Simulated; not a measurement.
## Run report: As$_{2}$O$_{3}$, geometry relaxation (part 1 of 3)

As$_{2}$O$_{3}$ (Fd-3m, 20 atoms in the cell), computed with DFT, PBE, plane-wave PAW, default files, scalar-relativistic, no spin polarisation.

The structure derives from a Materials Project entry. It belongs to a series of runs on one base structure; here: ions relaxed at fixed cell.

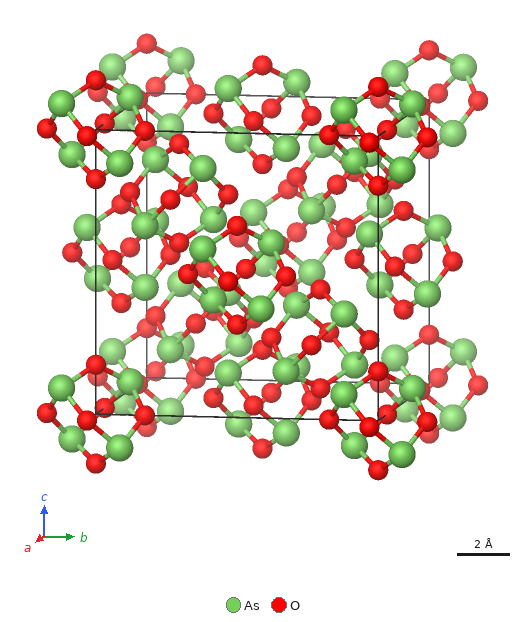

Figure 1. The structure as given in the input (ball-and-stick view of the cell 4 times as large as that of the calculation, set on its symmetry axes, seen slightly off an axis). Near neighbours in the crystal (not all of them lie inside the picture): As has 3 O at 1.80 Å; O has 2 As at 1.80 Å.

Results in brief:

```json
{"quantity": "outcome", "value": "converged"}
{"quantity": "space group (tolerance 0.01 Å)", "value": "Fd-3m (227)"}
{"quantity": "electrons treated", "value": "192"}
{"quantity": "free energy", "value": "−45652.3234 eV"}
{"quantity": "Fermi energy", "value": "5.827 eV"}
{"quantity": "gap on the k-point mesh", "value": "4.11 eV"}
{"quantity": "pressure", "value": "1.22 GPa"}
{"quantity": "final volume", "value": "346.29 Å³"}
{"quantity": "field gradient V_zz (10²¹ V/m²)", "value": "As −25.76, As −25.76, As −25.76, As −25.76, As −25.76, As −25.76, As −25.76, As −25.76 (the first 8 of 20 sites)"}
{"quantity": "largest force (length of the vector) at the end", "value": "0.013 eV/Å"}
{"quantity": "final cell", "value": "a = 7.882 Å, b = 7.882 Å, c = 7.882 Å, α = 60.00°, β = 60.00°, γ = 60.00°"}
{"quantity": "hardware", "value": "4 threads of Arm Neoverse N1, 54 GiB of memory available, shared host"}
{"quantity": "wall time", "value": "46 s (CPU time 2.8 min)"}
{"quantity": "peak memory", "value": "1.3 GiB"}
```

Notes:

The program warns: the SCF threshold is looser than advised for the printed stress.

Input file:
```yaml
crystal:
  lattice:
    - [0.0, 5.5736127519, 5.5736127519]
    - [5.5736127519, 0.0, 5.5736127519]
    - [5.5736127519, 5.5736127519, 0.0]
  atoms:
    - { symbol: As, position: [0.35291142, 0.35291142, 0.35291142] }
    - { symbol: As, position: [0.30873426, 0.89708858, 0.89708858] }
    - { symbol: As, position: [0.89708858, 0.89708858, 0.30873426] }
    - { symbol: As, position: [0.89708858, 0.30873426, 0.89708858] }
    - { symbol: As, position: [0.35291142, 0.35291142, 0.94126574] }
    - { symbol: As, position: [0.35291142, 0.94126574, 0.35291142] }
    - { symbol: As, position: [0.94126574, 0.35291142, 0.35291142] }
    - { symbol: As, position: [0.89708858, 0.89708858, 0.89708858] }
    - { symbol: O, position: [0.423748, 0.076252, 0.423748] }
    - { symbol: O, position: [0.173748, 0.826252, 0.173748] }
    - { symbol: O, position: [0.423748, 0.423748, 0.076252] }
    - { symbol: O, position: [0.076252, 0.423748, 0.423748] }
    - { symbol: O, position: [0.423748, 0.076252, 0.076252] }
    - { symbol: O, position: [0.076252, 0.076252, 0.423748] }
    - { symbol: O, position: [0.826252, 0.826252, 0.173748] }
    - { symbol: O, position: [0.173748, 0.173748, 0.826252] }
    - { symbol: O, position: [0.076252, 0.423748, 0.076252] }
    - { symbol: O, position: [0.826252, 0.173748, 0.173748] }
    - { symbol: O, position: [0.173748, 0.826252, 0.826252] }
    - { symbol: O, position: [0.826252, 0.173748, 0.826252] }
kpoints:
  mp_grid: { grid: [4, 4, 4] }
scf:
  occupations: { method: fermi_dirac, width: 0.01 }
hamiltonian:
  xc: pbe
  pseudopotentials: { kind: paw }
output:
  forces: true
  stress: true
  populations: true
  efg:
    quadrupole_moments_barn: { As: 0.311, O: -0.02558 }
    contact_densities: true
relax:
  f_tol: 0.02
  max_steps: 60
```

Launched with:
```bash
dft run input.yaml --threads 4 --pin off --max-ram 8192MiB --backend cpu --events-out ev --progress --plain --runs-dir out
```

The program's output:
```
Warning: output.stress: scf.convergence.dr2_threshold = 1e-7 eV (the SCF's general default) is looser than the 2e-9 eV advised for a printed stress (1e-10 eV for each atom of the cell: 20). What an SCF threshold leaves in a stress goes as its square root, and in the free energy as the threshold itself, and one threshold admits the most on a small cell: of the crystals measured, under no hybrid functional and no lock of the moments, on runs that ended without the residual-converged pass, on stresses that held no estimate of that error, the worst erred by over 100 MPa in a component at 1e-7 eV an atom and by under 5 at 1e-10. Every solve of this run answers to scf.convergence.dr2_threshold, and the tensor of one is reported: a single SCF on the reported geometry and on this run's grids (its basis.xc_grid and basis.ecutrho_ratio typed), with scf.convergence.dr2_threshold at 2e-9 eV or tighter, prints it and tightens no other solve. Else set scf.convergence.dr2_threshold to 2e-9 eV or tighter. The threshold is an SCF's pass mark: one that does not reach it within its budget of iterations ends unconverged, or closes short of it on a stop that the run arms, and scf.convergence.dr2_threshold's page says what that costs each kind of run
Engine: dft, aarch64-unknown-linux-gnu
Pseudopotentials: kind: paw
Pseudopotential: As, paw, valence charge 15, recommended cutoff 420 eV (normal), As.paw
Pseudopotential: O, paw, valence charge 6, recommended cutoff 420 eV (normal), O.paw
Functional definition: PBE
  parameter kappa = 0.804
  parameter beta = 0.06672455060314922
  exchange = pbe_x(kappa = kappa, mu = beta*pi^2/3)
  correlation = pbe_c(beta = beta)
Crystal: 20 atoms, lattice volume = 346.290 Å³
Basis set: ecut = 420 eV, 6735 PW (Γ), exchange–correlation on 108×108×108 points (8 copies of the dense FFT grid, shifted against one another)
Bands: 116, of which v1, the nominal top of the filled ones, is band 96 counted from 1 (95 counted from 0)
Symmetry: 48 space group operations
Space group: Fd-3m (ITA 227), of the structure as read, at distance tolerance 7.0e-5 Å
k-points: 8 of 64
Non-local potential: As, projectors of the file, l = 0: 2, l = 1: 2, l = 2: 3, l = 3: 1
Non-local potential: O, projectors of the file, l = 0: 2, l = 1: 2, l = 2: 1
PAW form: soft (Blöchl's): semilocal exchange-correlation on the pseudo side does not see the compensation charge
PAW one-centre angular grid: As, 590 points (default); XC on 64 Gauss nodes
PAW one-centre angular grid: O, 110 points (default); XC on 64 Gauss nodes
Initial density: superposition of atomic densities (neutral atoms: chi_scale 0, normalization atom), corrected by the library's trained network
Initial wavefunctions: pseudopotential atomic-orbital guess
Functional: x = pbe(κ = 0.804, μ = 0.2195149727645171), c = pbe(β = 0.06672455060314922)
SCF iter   1: F=—  HF=-45652.203566 eV  |F-HF|=—  |Δ(HF+E_count)|=         —  Δρ=3.71e-3  dr2=3.61e-2  ethr=1.77e-3  ⟨swp⟩=6.0  Hψ=3524  notcnv=0
preconditioner: auto → Resta (q_TF=auto, 2.473 Å⁻¹)  ε∞=3.6  [insulator: Δε(μ)=4.154 eV  Ē_g=13.042 eV  σ=0.010 eV  W_gap=1.00  n_scr=88 (ndim 8)  ℏωp=21.1 eV  f_vac=0.233  D(μ)=0.00/eV (n_scr^D=0)  ε∞_Penn≈3.6]
SCF iter   2: F=—  HF=-45652.198645 eV  |F-HF|=—  |Δ(HF+E_count)|=   4.92e-3  Δρ=1.71e-3  dr2=7.38e-3  ethr=1.88e-5  ⟨swp⟩=2.1  Hψ=1414  notcnv=0  defer=113
SCF iter   3: F=—  HF=-45652.201954 eV  |F-HF|=—  |Δ(HF+E_count)|=   3.31e-3  Δρ=6.06e-4  dr2=1.57e-3  ethr=3.85e-6  ⟨swp⟩=2.2  Hψ=1249  notcnv=0  defer=113
SCF iter   4: F=—  HF=-45652.202657 eV  |F-HF|=—  |Δ(HF+E_count)|=   7.04e-4  Δρ=2.20e-4  dr2=3.25e-4  ethr=8.16e-7  ⟨swp⟩=2.0  Hψ=1212  notcnv=0  defer=113
SCF iter   5: F=—  HF=-45652.203113 eV  |F-HF|=—  |Δ(HF+E_count)|=   4.56e-4  Δρ=5.54e-5  dr2=1.67e-5  ethr=1.69e-7  ⟨swp⟩=2.0  Hψ=1210  notcnv=0  defer=113
SCF iter   6: F=-45652.203150 eV  HF=-45652.203150 eV  |F-HF|=8.57e-8  |Δ(HF+E_count)|=   3.74e-5  Δρ=1.54e-5  dr2=9.96e-7  ethr=5.21e-9  ⟨swp⟩=4.0  Hψ=3044  notcnv=0
SCF 1 converged in 6 iterations: F = -45652.203150 eV  dr2 = 9.96e-7
  greatest PAW one-centre occupation: 1.000 electrons in one spin orbital (limit 2), on the As atom at site 7 (counted from 0), in its partial waves of l = 2
relax step   1: F+E_penalty+E_count = -45652.20315028 eV  Δ(F+E_penalty+E_count) = +0.000e0 eV  max|allowed force component| = 5.067e-1 eV/Å  Δτ_max = 0.0000 Å  (6 SCF iters, dr2 threshold 1.00e-5 eV, accepted)
Initial density: handed on by an earlier stage of this run
Initial wavefunctions: those handed on with the density
iter 1 solved again at ethr=1.23e-5 eV; its pass at ethr=3.10e-3 eV (dr2=2.36e-2 eV) is discarded
SCF iter   1: F=—  HF=-45652.297143 eV  |F-HF|=—  |Δ(HF+E_count)|=         —  Δρ=3.66e-3  dr2=2.46e-2  ethr=1.23e-5  ⟨swp⟩=2.0  Hψ=2400  notcnv=0  defer=114
preconditioner: auto → Resta (q_TF=auto, 2.473 Å⁻¹)  ε∞=3.7  [insulator: Δε(μ)=4.116 eV  Ē_g=12.949 eV  σ=0.010 eV  W_gap=1.00  n_scr=88 (ndim 8)  ℏωp=21.1 eV  f_vac=0.233  D(μ)=0.00/eV (n_scr^D=0)  ε∞_Penn≈3.7]
SCF iter   2: F=—  HF=-45652.291462 eV  |F-HF|=—  |Δ(HF+E_count)|=   5.68e-3  Δρ=1.10e-3  dr2=1.80e-3  ethr=1.23e-5  ⟨swp⟩=2.1  Hψ=1309  notcnv=0  defer=114
SCF iter   3: F=—  HF=-45652.291327 eV  |F-HF|=—  |Δ(HF+E_count)|=   1.35e-4  Δρ=6.10e-4  dr2=4.34e-4  ethr=9.39e-7  ⟨swp⟩=2.0  Hψ=1166  notcnv=0  defer=114
SCF iter   4: F=—  HF=-45652.291387 eV  |F-HF|=—  |Δ(HF+E_count)|=   5.97e-5  Δρ=6.40e-5  dr2=1.77e-5  ethr=2.26e-7  ⟨swp⟩=2.0  Hψ=1166  notcnv=0  defer=114
SCF iter   5: F=-45652.291381 eV  HF=-45652.291381 eV  |F-HF|=9.43e-8  |Δ(HF+E_count)|=   5.71e-6  Δρ=2.59e-5  dr2=5.27e-6  ethr=8.36e-9  ⟨swp⟩=4.0  Hψ=2819  notcnv=0
SCF 2 converged in 5 iterations: F = -45652.291381 eV  dr2 = 5.27e-6
  greatest PAW one-centre occupation: 1.000 electrons in one spin orbital (limit 2), on the As atom at site 5 (counted from 0), in its partial waves of l = 2
relax step   2: F+E_penalty+E_count = -45652.29138070 eV  Δ(F+E_penalty+E_count) = -8.823e-2 eV  max|allowed force component| = 2.136e-1 eV/Å  Δτ_max = 0.0192 Å  (5 SCF iters, dr2 threshold 1.60e-5 eV, accepted)
SCF iter   1: F=—  HF=-45652.324291 eV  |F-HF|=—  |Δ(HF+E_count)|=         —  Δρ=3.16e-3  dr2=1.70e-2  ethr=1.11e-4  ⟨swp⟩=4.0  Hψ=1822  notcnv=0  defer=114
preconditioner: auto → Resta (q_TF=auto, 2.473 Å⁻¹)  ε∞=3.7  [insulator: Δε(μ)=4.076 eV  Ē_g=12.799 eV  σ=0.010 eV  W_gap=1.00  n_scr=88 (ndim 8)  ℏωp=21.1 eV  f_vac=0.228  D(μ)=0.00/eV (n_scr^D=0)  ε∞_Penn≈3.7]
SCF iter   2: F=—  HF=-45652.321200 eV  |F-HF|=—  |Δ(HF+E_count)|=   3.09e-3  Δρ=1.24e-3  dr2=3.87e-3  ethr=8.86e-6  ⟨swp⟩=2.0  Hψ=1407  notcnv=0  defer=114
SCF iter   3: F=—  HF=-45652.320736 eV  |F-HF|=—  |Δ(HF+E_count)|=   4.64e-4  Δρ=6.06e-4  dr2=1.02e-3  ethr=2.01e-6  ⟨swp⟩=2.0  Hψ=1201  notcnv=0  defer=114
SCF iter   4: F=—  HF=-45652.320522 eV  |F-HF|=—  |Δ(HF+E_count)|=   2.14e-4  Δρ=1.04e-4  dr2=5.22e-5  ethr=5.29e-7  ⟨swp⟩=2.0  Hψ=1262  notcnv=0  defer=114
SCF iter   5: F=—  HF=-45652.320516 eV  |F-HF|=—  |Δ(HF+E_count)|=   6.41e-6  Δρ=5.37e-5  dr2=1.52e-5  ethr=2.72e-8  ⟨swp⟩=2.0  Hψ=1582  notcnv=0  defer=114
SCF iter   6: F=-45652.320522 eV  HF=-45652.320522 eV  |F-HF|=9.55e-7  |Δ(HF+E_count)|=   5.74e-6  Δρ=1.37e-5  dr2=1.63e-6  ethr=1.48e-9  ⟨swp⟩=2.8  Hψ=2949  notcnv=0
SCF 3 converged in 6 iterations: F = -45652.320522 eV  dr2 = 1.63e-6
relax step   3: F+E_penalty+E_count = -45652.32052246 eV  Δ(F+E_penalty+E_count) = -2.914e-2 eV  max|allowed force component| = 9.015e-2 eV/Å  Δτ_max = 0.0162 Å  (6 SCF iters, dr2 threshold 2.85e-6 eV, accepted)
SCF iter   1: F=—  HF=-45652.323779 eV  |F-HF|=—  |Δ(HF+E_count)|=         —  Δρ=7.09e-4  dr2=1.10e-3  ethr=5.17e-6  ⟨swp⟩=3.0  Hψ=1676  notcnv=0  defer=114
preconditioner: auto → Resta (q_TF=auto, 2.473 Å⁻¹)  ε∞=3.7  [insulator: Δε(μ)=4.104 eV  Ē_g=12.827 eV  σ=0.010 eV  W_gap=1.00  n_scr=88 (ndim 8)  ℏωp=21.1 eV  f_vac=0.229  D(μ)=0.00/eV (n_scr^D=0)  ε∞_Penn≈3.7]
SCF iter   2: F=—  HF=-45652.323480 eV  |F-HF|=—  |Δ(HF+E_count)|=   2.99e-4  Δρ=3.83e-4  dr2=2.74e-4  ethr=5.75e-7  ⟨swp⟩=2.0  Hψ=1354  notcnv=0  defer=114
SCF iter   3: F=—  HF=-45652.323433 eV  |F-HF|=—  |Δ(HF+E_count)|=   4.70e-5  Δρ=1.42e-4  dr2=6.54e-5  ethr=1.43e-7  ⟨swp⟩=2.2  Hψ=1230  notcnv=0  defer=114
SCF iter   4: F=—  HF=-45652.323418 eV  |F-HF|=—  |Δ(HF+E_count)|=   1.50e-5  Δρ=2.55e-5  dr2=1.82e-6  ethr=3.41e-8  ⟨swp⟩=2.0  Hψ=1168  notcnv=0  defer=114
SCF iter   5: F=-45652.323419 eV  HF=-45652.323419 eV  |F-HF|=1.57e-7  |Δ(HF+E_count)|=   9.44e-7  Δρ=7.43e-6  dr2=2.15e-7  ethr=7.52e-10  ⟨swp⟩=4.0  Hψ=2740  notcnv=0
SCF 4 converged in 5 iterations: F = -45652.323419 eV  dr2 = 2.15e-7
relax step   4: F+E_penalty+E_count = -45652.32341865 eV  Δ(F+E_penalty+E_count) = -2.896e-3 eV  max|allowed force component| = 1.289e-2 eV/Å  Δτ_max = 0.0048 Å  (5 SCF iters, dr2 threshold 1.44e-6 eV, accepted)
iter 1 solved again at ethr=1.12e-10 eV; its pass at ethr=3.10e-3 eV (dr2=2.15e-7 eV) is discarded
SCF iter   1: F=—  HF=-45652.323418 eV  |F-HF|=—  |Δ(HF+E_count)|=         —  Δρ=7.43e-6  dr2=2.15e-7  ethr=1.12e-10  ⟨swp⟩=1.0  Hψ=2208  notcnv=0  defer=114
preconditioner: auto → Resta (q_TF=auto, 2.473 Å⁻¹)  ε∞=3.7  [insulator: Δε(μ)=4.106 eV  Ē_g=12.832 eV  σ=0.010 eV  W_gap=1.00  n_scr=88 (ndim 8)  ℏωp=21.1 eV  f_vac=0.229  D(μ)=0.00/eV (n_scr^D=0)  ε∞_Penn≈3.7]
SCF iter   2: F=-45652.323419 eV  HF=-45652.323419 eV  |F-HF|=3.77e-8  |Δ(HF+E_count)|=   3.00e-7  Δρ=2.92e-6  dr2=6.18e-8  ethr=5.21e-11  ⟨swp⟩=2.0  Hψ=3167  notcnv=0
SCF 5 converged in 2 iterations: F = -45652.323419 eV  dr2 = 6.18e-8
  greatest PAW one-centre occupation: 1.000 electrons in one spin orbital (limit 2), on the As atom at site 6 (counted from 0), in its partial waves of l = 2
relax step   5: F+E_penalty+E_count = -45652.32341879 eV  Δ(F+E_penalty+E_count) = -1.402e-7 eV  max|allowed force component| = 1.300e-2 eV/Å  Δτ_max = 0.0000 Å  (2 SCF iters, accepted)
```

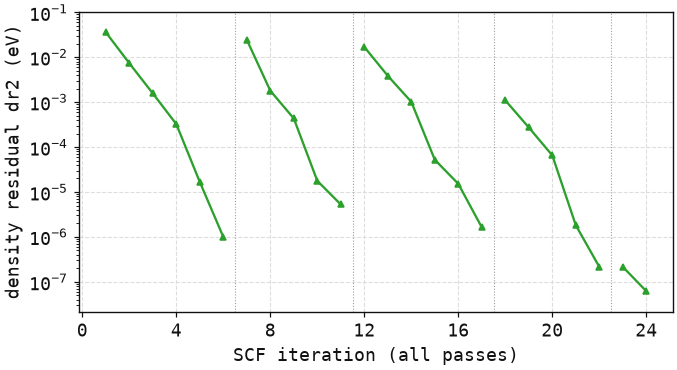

Figure 2. Convergence of the self-consistent field: density residual dr2 against the SCF iteration. The dotted lines part the SCF passes of the relaxation: geometry steps, rejected trials and re-solves on a re-selected basis. The 5 passes take 2 to 6 iterations each, 24 in all.

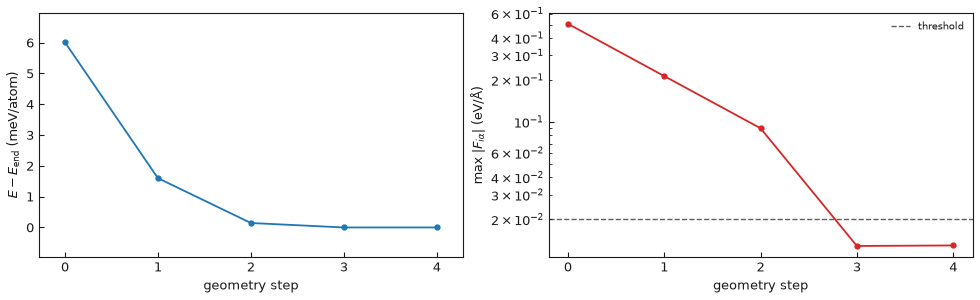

Figure 3. Progress of the relaxation, step by step (the first geometry is step 0 here and step 1 in the log).

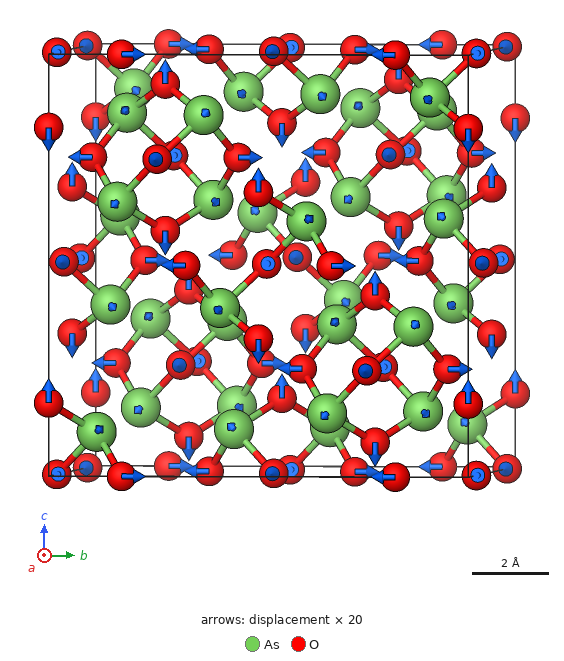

Figure 4. The starting structure with the displacements as blue arrows, magnified 20 times (ball-and-stick view of the cell 4 times as large as that of the calculation, set on its symmetry axes, seen at an oblique angle). Over 4 geometry steps the energy falls by 6.0 meV per atom. The largest force component goes from 0.51 to 0.013 eV/Å. The largest moves, 0.033 Å, are those of 12 atoms (O9, O10, O11, O12 and others). Largest moves by element: O 0.033 Å, As 0.014 Å. The lattice vectors keep their values. Among the contacts that change: As1–O11 1.804 → 1.826 Å. The space group stays Fd-3m (No. 227). (Atoms are counted from 1 in the order of the input.)

```
NSCF: frozen V_eff on 8 k-points
the band table was solved once a step of the walk had ended and its energy, with any forces and stress, was formed, with the checks that follow a solve (4128 applications of the Hamiltonian). They found nothing against the state; the energy, forces and stress were not computed again (output.eigenvalues in the input reference)
SCF converged after 2 iterations
Free energy (F): -45652.323419 eV
Harris-Foulkes:  -45652.323419 eV  (|F-HF|=3.77e-8)
Internal energy: -45652.323419 eV  (E = F + TS)
E sigma→0 (E₀):  -45652.323419 eV
Fermi energy:    5.827137 eV
--- Per-component energies (eV) ---
  E_band       = -2779.443954
  E_kinetic    = 2912.425351
  E_local      = -26489.555251  (includes V_loc(G=0)·N_el)
  E_nonlocal   = -4770.765076
  E_hartree    = 12952.957915
  E_xc         = -1509.893524
  E_vxc        = -1750.901665  (∫ρ·V_xc dr)
  E_paw        = -16587.106656  (= ΣΔE_a)
  E_vpaw       = 1413.387440  (= ΣTr[D̂ρ^β])
  E_aug_tail   = 0.029024  (compensation charges beyond the density's cutoff)
  E_ewald      = -12160.415202
  E_smearing   = -0.000000  (= −TS)
  E_closure    = -0.000000  (closes the sum)
  Σ components = -45652.323419   (vs F -45652.323419, Δ=0.00e0)
--- Forces (eV/Å), atoms counted from 1 ---
  atom   1  As     0.00775175     0.00775175     0.00775175
  atom   2  As    -0.00775175     0.00775175     0.00775175
  atom   3  As     0.00775175     0.00775175    -0.00775175
  atom   4  As     0.00775175    -0.00775175     0.00775175
  atom   5  As    -0.00775175    -0.00775175     0.00775175
  atom   6  As    -0.00775175     0.00775175    -0.00775175
  atom   7  As     0.00775175    -0.00775175    -0.00775175
  atom   8  As    -0.00775175    -0.00775175    -0.00775175
  atom   9  O      0.00000000    -0.01300378    -0.00000000
  atom  10  O      0.00000000    -0.01300378     0.00000000
  atom  11  O     -0.00000000    -0.00000000    -0.01300378
  atom  12  O     -0.01300378    -0.00000000     0.00000000
  atom  13  O      0.01300378     0.00000000     0.00000000
  atom  14  O     -0.00000000    -0.00000000     0.01300378
  atom  15  O      0.00000000    -0.00000000     0.01300378
  atom  16  O      0.00000000     0.00000000    -0.01300378
  atom  17  O     -0.00000000     0.01300378    -0.00000000
  atom  18  O     -0.01300378    -0.00000000    -0.00000000
  atom  19  O      0.01300378     0.00000000    -0.00000000
  atom  20  O      0.00000000     0.01300378     0.00000000
  max |Σ_I F_I| component: 2.08e-17 eV/Å
--- Stress (GPa, compression-positive) ---
        1.219975      -0.000000      -0.000000
       -0.000000       1.219975       0.000000
       -0.000000      -0.000000       1.219975
  P = ⅓ Tr σ = 1.2200 GPa (12.200 kbar)
```
